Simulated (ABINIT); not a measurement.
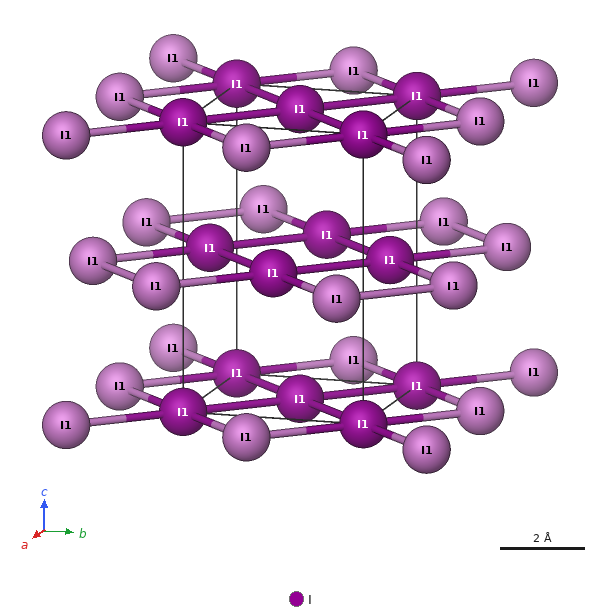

The structure (ball-and-stick view of the cell 4 times as large as that of the calculation, set on its symmetry axes, seen slightly off an axis; neighbours outside the cell are drawn fainter; atoms are numbered from 1 in the order of the input). An atom can appear more than once, as a periodic image.

Run report: I, elastic calculation (part 1 of 2)

- system: I (Fmmm, 1 atom in the cell)
- method: Kohn-Sham DFT of a periodic cell, LDA, PseudoDojo NC SR LDA v0.4.1 standard, no spin polarisation (ABINIT 10.8.3)

The structure derives from a Materials Project entry.

Output:
```
.Version 10.8.3 of ABINIT
 DATASET    1 : space group Fm m m (# 69); Bravais oF (face-center ortho.)
================================================================================
 Values of the parameters that define the memory need for DATASET  1.
     intxc =       0    ionmov =       0      iscf =       7    lmnmax =       6
     lnmax =       6     mgfft =      45  mpssoang =       3    mqgrid =    3001
     natom =       1  nloc_mem =       1    nspden =       1   nspinor =       1
    nsppol =       1      nsym =       8    n1xccc =    2501    ntypat =       1
    occopt =       3   xclevel =       1
       mpw =        2389          nfft =       91125          nkpt =          95
================================================================================
================================================================================

 DATASET    2 : space group Fm m m (# 69); Bravais oF (face-center ortho.)
================================================================================
 Values of the parameters that define the memory need for DATASET  2 (RF).
     intxc =       0      iscf =       7    lmnmax =       6     lnmax =       6
     mgfft =      45  mpssoang =       3    mqgrid =    3001     natom =       1
  nloc_mem =       1    nspden =       1   nspinor =       1    nsppol =       1
      nsym =       8    n1xccc =    2501    ntypat =       1    occopt =       3
   xclevel =       1
      nfft =       91125          nkpt =         260
================================================================================
================================================================================

--------------------------------------------------------------------------------
------------- Echo of variables that govern the present computation ------------
--------------------------------------------------------------------------------
 -outvars: echo values of preprocessed input variables --------
            acell      1.8897261259E+00  1.8897261259E+00  1.8897261259E+00 Bohr
              amu      1.26904470E+02
          chkprim           0
      chksymtnons           0
             ecut      3.50000000E+01 Hartree
           ecutsm      5.00000000E-01 Hartree
           getwfk1          0
           getwfk2          1
                       outvar_i_n : Printing only first  50 k-points.
              ixc           7
           jdtset        1    2
                       outvar_i_n : Printing only first  50 k-points.
           kptopt1          1
           kptopt2          2
         kptrlatt        8    0    0      0    8    0      0    0    8
          kptrlen      4.76608900E+01
            natom           1
            nband1         12
            nband2         12
           nbdbuf1          4
           nbdbuf2          2
           ndtset           2
            ngfft          45      45      45
             nkpt1         95
             nkpt2        260
            nline1          6
            nline2          4
             nqpt1          0
             nqpt2          1
            nstep          80
             nsym           8
           ntypat           1
                       prtocc : prtvol=0, do not print more k-points.
                       prtocc : prtvol=0, do not print more k-points.
           occopt           3
        optdriver1          0
        optdriver2          1
           prtden           0
        prtebands           0
           prteig           0
            prtwf1          1
            prtwf2          0
           rfphon1          0
           rfphon2          1
           rfstrs1          0
           rfstrs2          3
            rprim      0.0000000000E+00  2.2685917900E+00  3.5725847400E+00
                       2.1891963100E+00  0.0000000000E+00  3.5725847400E+00
                       2.1891963100E+00  2.2685917900E+00  0.0000000000E+00
          spgroup          69
           tolsym      1.00000000E-06
           tolvrs1     1.00000000E-15
           tolvrs2     1.00000000E-08
           tolwfr1     1.00000000E-14
           tolwfr2     0.00000000E+00
           tsmear      1.83747000E-03 Hartree
            typat      1
                       outvars : Printing only first  50 k-points.
            znucl       53.00000

================================================================================

 chkinp: Checking input parameters for consistency, jdtset=   1.

 chkinp: Checking input parameters for consistency, jdtset=   2.

================================================================================
== DATASET  1 ==================================================================

--- !DatasetInfo
iteration_state: {dtset: 1, }
dimensions: {natom: 1, nkpt: 95, mband: 12, nsppol: 1, nspinor: 1, nspden: 1, mpw: 2389, }
cutoff_energies: {ecut:  35.0, pawecutdg:  -1.0, }
electrons: {nelect:   7.00000000E+00, charge:   0.00000000E+00, occopt:   3.00000000E+00, tsmear:   1.83747000E-03, }
meta: {optdriver: 0, ionmov: 0, optcell: 0, iscf: 7, paral_kgb: 0, }
...

 Exchange-correlation functional for the present dataset will be:
  LDA: Perdew-Wang 92 LSD fit to Ceperley-Alder data - ixc=7
  J.P.Perdew and Y.Wang, PRB 45, 13244 (1992)

 Real(R)+Recip(G) space primitive vectors, cartesian coordinates (Bohr,Bohr^-1):
 R(1)=  0.0000000  4.2870172  6.7512067  G(1)= -0.1208611  0.1166312  0.0740608
 R(2)=  4.1369815  0.0000000  6.7512067  G(2)=  0.1208611 -0.1166312  0.0740608
 R(3)=  4.1369815  4.2870172  0.0000000  G(3)=  0.1208611  0.1166312 -0.0740608
 Unit cell volume ucvol=  2.3946950E+02 bohr^3
 Angles (23,13,12)=  6.87268850E+01  6.73103936E+01  4.39627214E+01 degrees

 getcut: wavevector=  0.0000  0.0000  0.0000  ngfft=  45  45  45
         ecut(hartree)=     35.000   => boxcut(ratio)=   2.06698

--- Pseudopotential description ------------------------------------------------
- pspini: atom type   1  psp file is ./I.upf
  53.00000   7.00000  180309                  znucl, zion, pspdat
12 -1012 2 -1 1182                            pspcod,pspxc,lmax,lloc,mmax
     nproj     2     2     2

   1.20309002E+02                                ecore*ucvol(ha*bohr**3)
--------------------------------------------------------------------------------

================================================================================

--- !BeginCycle
iteration_state: {dtset: 1, }
solver: {iscf: 7, nstep: 80, nline: 6, wfoptalg: 0, }
tolerances: {tolwfr: 1.00E-14, tolvrs: 1.00E-15, }
...

     iter   Etot(hartree)      deltaE(h)  residm     vres2
 ETOT  1  -13.003697146367    -1.300E+01 1.337E-02 1.196E+01
 ETOT  2  -13.011233333233    -7.536E-03 1.693E-07 5.515E-01
 ETOT  3  -13.011250423662    -1.709E-05 1.714E-06 3.371E-02
 ETOT  4  -13.011251375744    -9.521E-07 1.571E-07 4.493E-04
 ETOT  5  -13.011251386493    -1.075E-08 2.645E-09 1.538E-06
 ETOT  6  -13.011251386537    -4.431E-11 6.983E-12 3.165E-08
 ETOT  7  -13.011251386539    -1.091E-12 1.223E-13 1.212E-09
 ETOT  8  -13.011251386538     1.119E-13 9.988E-15 2.652E-12
 ETOT  9  -13.011251386539    -3.180E-13 9.882E-15 1.641E-14
 ETOT 10  -13.011251386539     2.043E-13 9.907E-15 2.096E-16

 At SCF step   10  max residual=  9.91E-15 < tolwfr=  1.00E-14 AND vres2   =  2.10E-16 < tolvrs=  1.00E-15 =>converged.

 Cartesian components of stress tensor (hartree/bohr^3)
  sigma(1 1)= -2.82851128E-06  sigma(3 2)=  0.00000000E+00
  sigma(2 2)=  7.50131335E-06  sigma(3 1)=  0.00000000E+00
  sigma(3 3)=  2.52469398E-06  sigma(2 1)=  0.00000000E+00

--- !ResultsGS
iteration_state: {dtset: 1, }
comment   : Summary of ground state results
lattice_vectors:
- [  0.0000000,   4.2870172,   6.7512067, ]
- [  4.1369815,   0.0000000,   6.7512067, ]
- [  4.1369815,   4.2870172,   0.0000000, ]
lattice_lengths: [   7.99733,    7.91792,    5.95761, ]
lattice_angles: [ 68.727,  67.310,  43.963, ] # degrees, (23, 13, 12)
lattice_volume:   2.3946950E+02
convergence: {deltae:  2.043E-13, res2:  2.096E-16, residm:  9.907E-15, diffor: null, }
etotal    :  -1.30112514E+01
entropy   :   0.00000000E+00
fermie    :   1.15601251E-01
cartesian_stress_tensor: # hartree/bohr^3
- [ -2.82851128E-06,   0.00000000E+00,   0.00000000E+00, ]
- [  0.00000000E+00,   7.50131335E-06,   0.00000000E+00, ]
- [  0.00000000E+00,   0.00000000E+00,   2.52469398E-06, ]
pressure_GPa:  -7.0586E-02
xred      :
- [  0.0000E+00,   0.0000E+00,   0.0000E+00,  I]
cartesian_forces: # hartree/bohr
- [ -0.00000000E+00,  -0.00000000E+00,  -0.00000000E+00, ]
force_length_stats: {min:   0.00000000E+00, max:   0.00000000E+00, mean:   0.00000000E+00, }
...

 Integrated electronic density in atomic spheres:
 ------------------------------------------------
 Atom  Sphere_radius  Integrated_density
    1        2.00000          2.83566604
================================================================================

 ----iterations are completed or convergence reached----

 Mean square residual over all n,k,spin=   30.132E-16; max=  99.072E-16
 reduced coordinates (array xred) for    1 atoms
       0.000000000000      0.000000000000      0.000000000000
 rms dE/dt=  0.0000E+00; max dE/dt=  0.0000E+00; dE/dt below (all hartree)
    1       0.000000000000      0.000000000000      0.000000000000

 cartesian coordinates (angstrom) at end:
    1      0.00000000000000     0.00000000000000     0.00000000000000

 cartesian forces (hartree/bohr) at end:
    1     -0.00000000000000    -0.00000000000000    -0.00000000000000
 frms,max,avg= 0.0000000E+00 0.0000000E+00   0.000E+00  0.000E+00  0.000E+00 h/b

 cartesian forces (eV/Angstrom) at end:
    1     -0.00000000000000    -0.00000000000000    -0.00000000000000
 frms,max,avg= 0.0000000E+00 0.0000000E+00   0.000E+00  0.000E+00  0.000E+00 e/A
 length scales=  1.889726125908  1.889726125908  1.889726125908 bohr
              =  1.000000000000  1.000000000000  1.000000000000 angstroms
 Fermi (or HOMO) energy (hartree) =   0.11560   Average Vxc (hartree)=  -0.34025
 Eigenvalues (hartree) for nkpt=  95  k points:
 kpt#   1, nband= 12, wtk=  0.00195, kpt=  0.0000  0.0000  0.0000 (reduced coord)
  -0.41543    0.05848    0.15440    0.15952    0.28897    0.39936    0.43392    0.56392
   0.56986    0.57477    0.60634    0.82306
      occupation numbers for kpt#   1
   2.00000    2.00000    0.00000    0.00000    0.00000    0.00000    0.00000    0.00000
   0.00000    0.00000    0.00000    0.00000
 prteigrs : prtvol=0 or 1, do not print more k-points.

--- !EnergyTerms
iteration_state     : {dtset: 1, }
comment             : Components of total free energy in Hartree
kinetic             :  3.15789723020933E+00
hartree             :  9.24956909118335E-01
xc                  : -3.96293411432866E+00
Ewald energy        : -1.11874711234347E+01
psp_core            :  5.02398027163990E-01
local_psp           : -4.45827120059100E+00
non_local_psp       :  2.01234816092606E+00
internal            : -1.30110761109367E+01
'-kT*entropy'       : -1.75275601894614E-04
total_energy        : -1.30112513865386E+01
total_energy_eV     : -3.54054187022657E+02
band_energy         : -6.27815382479077E-01
...

 Cartesian components of stress tensor (hartree/bohr^3)
  sigma(1 1)= -2.82851128E-06  sigma(3 2)=  0.00000000E+00
  sigma(2 2)=  7.50131335E-06  sigma(3 1)=  0.00000000E+00
  sigma(3 3)=  2.52469398E-06  sigma(2 1)=  0.00000000E+00

-Cartesian components of stress tensor (GPa)         [Pressure= -7.0586E-02 GPa]
- sigma(1 1)= -8.32176750E-02  sigma(3 2)=  0.00000000E+00
- sigma(2 2)=  2.20696258E-01  sigma(3 1)=  0.00000000E+00
- sigma(3 3)=  7.42790614E-02  sigma(2 1)=  0.00000000E+00

================================================================================
== DATASET  2 ==================================================================

--- !DatasetInfo
iteration_state: {dtset: 2, }
dimensions: {natom: 1, nkpt: 260, mband: 12, nsppol: 1, nspinor: 1, nspden: 1, mpw: 2389, }
cutoff_energies: {ecut:  35.0, pawecutdg:  -1.0, }
electrons: {nelect:   7.00000000E+00, charge:   0.00000000E+00, occopt:   3.00000000E+00, tsmear:   1.83747000E-03, }
meta: {optdriver: 1, rfphon: 1, rfstrs: 3, }
...

 mkfilename : getwfk/=0, take file _WFK from output of DATASET   1.

 Exchange-correlation functional for the present dataset will be:
  LDA: Perdew-Wang 92 LSD fit to Ceperley-Alder data - ixc=7
  J.P.Perdew and Y.Wang, PRB 45, 13244 (1992)

 Real(R)+Recip(G) space primitive vectors, cartesian coordinates (Bohr,Bohr^-1):
 R(1)=  0.0000000  4.2870172  6.7512067  G(1)= -0.1208611  0.1166312  0.0740608
 R(2)=  4.1369815  0.0000000  6.7512067  G(2)=  0.1208611 -0.1166312  0.0740608
 R(3)=  4.1369815  4.2870172  0.0000000  G(3)=  0.1208611  0.1166312 -0.0740608
 Unit cell volume ucvol=  2.3946950E+02 bohr^3
 Angles (23,13,12)=  6.87268850E+01  6.73103936E+01  4.39627214E+01 degrees
 setup1 : take into account q-point for computing boxcut.

 getcut: wavevector=  0.0000  0.0000  0.0000  ngfft=  45  45  45
         ecut(hartree)=     35.000   => boxcut(ratio)=   2.06698
--------------------------------------------------------------------------------

 symkchk : k-point set has full space-group symmetry.

 ==>  initialize data related to q vector <==

 The list of irreducible perturbations for this q vector is:
    1)    idir= 1    ipert=   1
    2)    idir= 2    ipert=   1
    3)    idir= 1    ipert=   4
    4)    idir= 2    ipert=   4
    5)    idir= 3    ipert=   4
    6)    idir= 1    ipert=   5
    7)    idir= 2    ipert=   5
    8)    idir= 3    ipert=   5

================================================================================

 The perturbation idir=   3  ipert=   1 is
 symmetric of a previously calculated perturbation.
 So, its SCF calculation is not needed.

--------------------------------------------------------------------------------
 Perturbation wavevector (in red.coord.)   0.000000  0.000000  0.000000
 Perturbation : displacement of atom   1   along direction   1
 Found     2 symmetries that leave the perturbation invariant.
 symkpt : the number of k-points, thanks to the symmetries,
 is reduced to   150 .

--------------------------------------------------------------------------------

--------------------------------------------------------------------------------

 dfpt_looppert : total number of electrons, from k and k+q
  fully or partially occupied states are    7.000000E+00 and    7.000000E+00.
 Initialisation of the first-order wave-functions :
  ireadwf=   0

--- !BeginCycle
iteration_state: {dtset: 2, }
solver: {iscf: 7, nstep: 80, nline: 4, wfoptalg: 0, }
tolerances: {tolvrs: 1.00E-08, }
...
```
